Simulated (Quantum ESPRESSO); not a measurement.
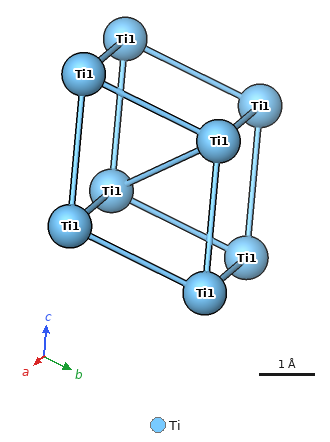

**Figure 1.** The structure (ball-and-stick view of the cell of the calculation, seen slightly off an axis; atoms are numbered from 1 in the order of the input). An atom can appear more than once, as a periodic image.

**Run report: Ti, single-point calculation**

- system: Ti (Fmmm, 1 atom in the cell)
- method: Kohn-Sham DFT of a periodic cell, PBE, SSSP 1.3 efficiency PBE, no spin polarisation (Quantum ESPRESSO 7.5)

The structure derives from an entry of the Crystallography Open Database.

**The input**
```
&CONTROL
  calculation = 'scf'
  prefix = 'pwscf'
  outdir = './tmp'
  pseudo_dir = './pseudo'
  tprnfor = .true.
  tstress = .true.
  disk_io = 'nowf'
/
&SYSTEM
  ibrav = 0
  nat = 1
  ntyp = 1
  ecutwfc = 55
  ecutrho = 440
  nbnd = 12
  occupations = 'smearing'
  smearing = 'fd'
  degauss = 0.00367493
/
&ELECTRONS
  conv_thr = 2d-10
  electron_maxstep = 120
  mixing_beta = 0.5
/
ATOMIC_SPECIES
Ti    47.8670 ti_pbe_v1.4.uspp.F.UPF
CELL_PARAMETERS angstrom
  -1.6492050000    1.6492050000    1.6410000000
   1.6492050000   -1.6492050000    1.6410000000
   1.6327950000    1.6327950000   -1.6410000000
ATOMIC_POSITIONS angstrom
Ti     0.0000000000    0.0000000000    0.0000000000
K_POINTS automatic
11 11 11 0 0 0
```

Run on 1 thread of Arm Neoverse V2, 24 GiB of memory available, shared host.

Launch command:
```bash
OMP_NUM_THREADS=1 pw.x -in pw.in > pw.out
```

**What the program printed**
```
This program is part of the open-source Quantum ESPRESSO suite
     for quantum simulation of materials; please cite
         "P. Giannozzi et al., J. Phys.:Condens. Matter 21 395502 (2009);
         "P. Giannozzi et al., J. Phys.:Condens. Matter 29 465901 (2017);
         "P. Giannozzi et al., J. Chem. Phys. 152 154105 (2020);
          URL
     in publications or presentations arising from this work. More details at

     Message from routine setup:
     using ibrav=0 with symmetry is DISCOURAGED, use correct ibrav instead

     G-vector sticks info
     --------------------
     sticks:   dense  smooth     PW     G-vecs:    dense   smooth      PW
     Sum         949     479    173                18593     6575    1481

     Using Slab Decomposition

     bravais-lattice index     =            0
     lattice parameter (alat)  =       5.3891  a.u.
     unit-cell volume          =     119.2811 (a.u.)^3
     number of atoms/cell      =            1
     number of atomic types    =            1
     number of electrons       =        12.00
     number of Kohn-Sham states=           12
     kinetic-energy cutoff     =      55.0000  Ry
     charge density cutoff     =     440.0000  Ry
     scf convergence threshold =      2.0E-10
     mixing beta               =       0.5000
     number of iterations used =            8  plain     mixing
     Exchange-correlation=  SLA  PW   PBX  PBC
                           (   1   4   3   4   0   0   0)

     celldm(1)=   5.389079  celldm(2)=   0.000000  celldm(3)=   0.000000
     celldm(4)=   0.000000  celldm(5)=   0.000000  celldm(6)=   0.000000

     crystal axes: (cart. coord. in units of alat)
               a(1) = (  -0.578308   0.578308   0.575431 )
               a(2) = (   0.578308  -0.578308   0.575431 )
               a(3) = (   0.572553   0.572553  -0.575431 )

     reciprocal axes: (cart. coord. in units 2 pi/alat)
               b(1) = (  0.004345  0.868936  0.868915 )
               b(2) = (  0.868936  0.004345  0.868915 )
               b(3) = (  0.873281  0.873281  0.000000 )

     PseudoPot. # 1 for Ti read from file:
     ti_pbe_v1.4.uspp.F.UPF
     Pseudo is Ultrasoft + core correction, Zval = 12.0
     Generated by new atomic code, or converted to UPF format
     Using radial grid of  851 points,  6 beta functions with:
                l(1) =   0
                l(2) =   0
                l(3) =   1
                l(4) =   1
                l(5) =   2
                l(6) =   2
     Q(r) pseudized with  6 coefficients,  rinner =    1.000   1.000   1.000
                                                       1.000   1.000

     atomic species   valence    mass     pseudopotential
     Ti               12.00    47.86700     Ti( 1.00)

      8 Sym. Ops., with inversion, found

   Cartesian axes

     site n.     atom                  positions (alat units)
         1        Ti     tau(   1) = (   0.0000000   0.0000000   0.0000000  )

     number of k points=   216  Fermi-Dirac smearing, width (Ry)=  0.0037

     Number of k-points >= 100: set verbosity='high' to print them.

     Dense  grid:    18593 G-vectors     FFT dimensions: (  36,  36,  36)

     Smooth grid:     6575 G-vectors     FFT dimensions: (  25,  25,  25)

     Check: negative core charge=   -0.000005

     Initial potential from superposition of free atoms

     starting charge      11.0000, renormalised to      12.0000

     negative rho (up, down):  9.884E-04 0.000E+00
     Starting wfcs are   10 randomized atomic wfcs +    2 random wfcs

     Self-consistent Calculation

     iteration #  1     ecut=    55.00 Ry     beta= 0.50
     Davidson diagonalization with overlap
     ethr =  1.00E-02,  avg # of iterations =  4.6

     negative rho (up, down):  1.481E-03 0.000E+00

     total energy              =    -119.05276688 Ry
     estimated scf accuracy    <       0.70253248 Ry

     iteration #  2     ecut=    55.00 Ry     beta= 0.50
     Davidson diagonalization with overlap
     ethr =  5.85E-03,  avg # of iterations =  2.0

     negative rho (up, down):  6.291E-04 0.000E+00

     total energy              =    -119.23541270 Ry
     estimated scf accuracy    <       0.03587357 Ry

     iteration #  3     ecut=    55.00 Ry     beta= 0.50
     Davidson diagonalization with overlap
     ethr =  2.99E-04,  avg # of iterations =  1.9

     negative rho (up, down):  4.531E-04 0.000E+00

     total energy              =    -119.24276491 Ry
     estimated scf accuracy    <       0.00028081 Ry

     iteration #  4     ecut=    55.00 Ry     beta= 0.50
     Davidson diagonalization with overlap
     ethr =  2.34E-06,  avg # of iterations =  4.1

     negative rho (up, down):  4.500E-04 0.000E+00

     total energy              =    -119.24281626 Ry
     estimated scf accuracy    <       0.00005189 Ry

     iteration #  5     ecut=    55.00 Ry     beta= 0.50
     Davidson diagonalization with overlap
     ethr =  4.32E-07,  avg # of iterations =  1.8

     negative rho (up, down):  4.483E-04 0.000E+00

     total energy              =    -119.24282600 Ry
     estimated scf accuracy    <       0.00000029 Ry

     iteration #  6     ecut=    55.00 Ry     beta= 0.50
     Davidson diagonalization with overlap
     ethr =  2.44E-09,  avg # of iterations =  2.0

     negative rho (up, down):  4.478E-04 0.000E+00

     total energy              =    -119.24282580 Ry
     estimated scf accuracy    <       0.00000055 Ry

     iteration #  7     ecut=    55.00 Ry     beta= 0.50
     Davidson diagonalization with overlap
     ethr =  2.44E-09,  avg # of iterations =  2.0

     negative rho (up, down):  4.479E-04 0.000E+00

     total energy              =    -119.24282593 Ry
     estimated scf accuracy    <          3.1E-09 Ry

     iteration #  8     ecut=    55.00 Ry     beta= 0.50
     Davidson diagonalization with overlap
     ethr =  2.54E-11,  avg # of iterations =  2.0

     negative rho (up, down):  4.479E-04 0.000E+00

     total energy              =    -119.24282593 Ry
     estimated scf accuracy    <          4.8E-09 Ry

     iteration #  9     ecut=    55.00 Ry     beta= 0.50
     Davidson diagonalization with overlap
     ethr =  2.54E-11,  avg # of iterations =  1.8

     negative rho (up, down):  4.479E-04 0.000E+00

     End of self-consistent calculation

     Number of k-points >= 100: set verbosity='high' to print the bands.

     the Fermi energy is    12.8749 ev

!    total energy              =    -119.24282593 Ry
     estimated scf accuracy    <          7.3E-12 Ry
     smearing contrib. (-TS)   =      -0.00165854 Ry
     internal energy E=F+TS    =    -119.24116739 Ry

     The total energy is F=E-TS. E is the sum of the following terms:
     one-electron contribution =     -41.22230327 Ry
     hartree contribution      =      24.51049974 Ry
     xc contribution           =     -18.03375239 Ry
     ewald contribution        =     -84.49561147 Ry

     convergence has been achieved in   9 iterations

     negative rho (up, down):  4.479E-04 0.000E+00

     Forces acting on atoms (cartesian axes, Ry/au):

     atom    1 type  1   force =     0.00000000    0.00000000    0.00000000

     Total force =     0.000000     Total SCF correction =     0.000000

     Computing stress (Cartesian axis) and pressure

     negative rho (up, down):  4.479E-04 0.000E+00
          total   stress  (Ry/bohr**3)                   (kbar)     P=      -25.04
  -0.00016991   0.00001931  -0.00000000          -24.99        2.84       -0.00
   0.00001931  -0.00016991  -0.00000000            2.84      -24.99       -0.00
  -0.00000000   0.00000000  -0.00017082           -0.00        0.00      -25.13

=------------------------------------------------------------------------------=
   JOB DONE.
=------------------------------------------------------------------------------=
```

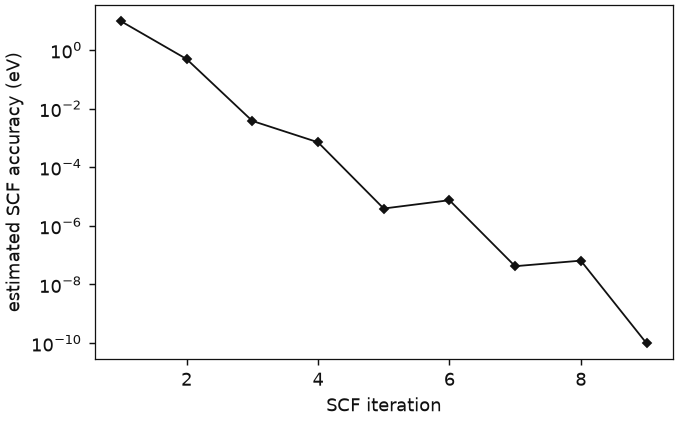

**Figure 2.** Convergence of the self-consistent field: estimated SCF accuracy against the iteration. The field takes 9 iterations in all.

**Results in brief**

```json
{"quantity": "outcome", "value": "converged"}
{"quantity": "space group (tolerance 0.01 Å)", "value": "Fmmm (69)"}
{"quantity": "electrons treated", "value": "12"}
{"quantity": "free energy", "value": "−1622.3813 eV"}
{"quantity": "Fermi energy", "value": "12.875 eV"}
{"quantity": "gap on the k-point mesh", "value": "none (metallic)"}
{"quantity": "pressure", "value": "−2.50 GPa"}
{"quantity": "largest force (length of the vector)", "value": "under 0.001 eV/Å"}
{"quantity": "wall time", "value": "20 s"}
{"quantity": "peak memory", "value": "0.12 GiB"}
```

Notes on the run: negative rho.
